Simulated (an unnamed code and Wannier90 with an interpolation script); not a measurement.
# Density of states of BN: LDA and G₀W₀

Qingsongite (BN) in the cubic space group F4̄3m; a = 3.615 Å. LDA levels and G₀W₀ quasiparticle levels, both computed with the unnamed code and interpolated to a dense mesh through Wannier functions; each level is drawn as a Gaussian (σ = 0.31 eV), and only the bands next to the gap are shown, the empty ones as far up as the interpolation can be trusted.

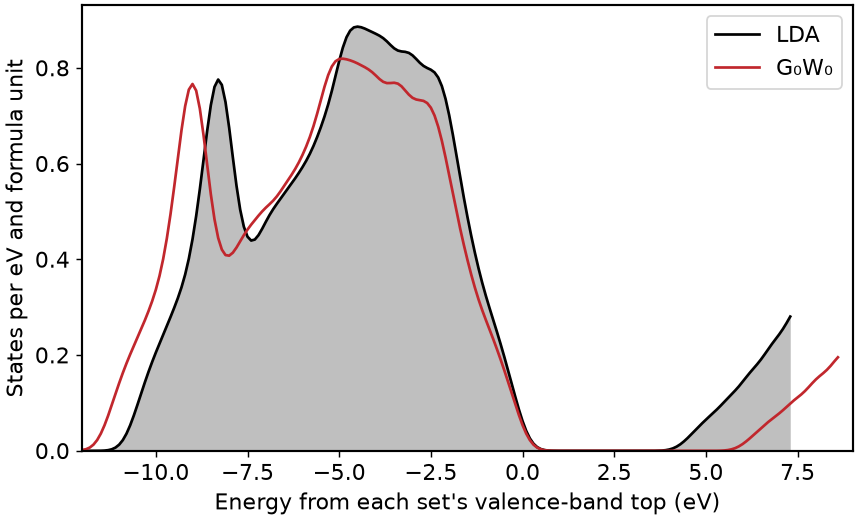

The quasiparticle correction widens the gap from 4.36 to 6.02 eV. The filled bands in the plot are 10.71 eV wide in LDA and 11.41 eV in G₀W₀. Basis and mesh are finite, so the G₀W₀ gap isn't fully converged. It also depends on the LDA levels that it starts from.

Wall times in the study that this comes from, which may hold more runs than are used here (LDA, BN, 2 atoms, k-mesh 10×10×10), on shared hosts:

| program | run | cutoff | empty bands | screening cutoff | frequencies | hardware | wall time |
| --- | --- | --- | --- | --- | --- | --- | --- |
| unnamed code | G0W0 | 420 eV | 54 | 160 eV | contour deformation | 14 threads of Arm Neoverse V2 | 57 s |

Each time is that of one step. Some steps read the files of earlier runs, which need not all be listed here.
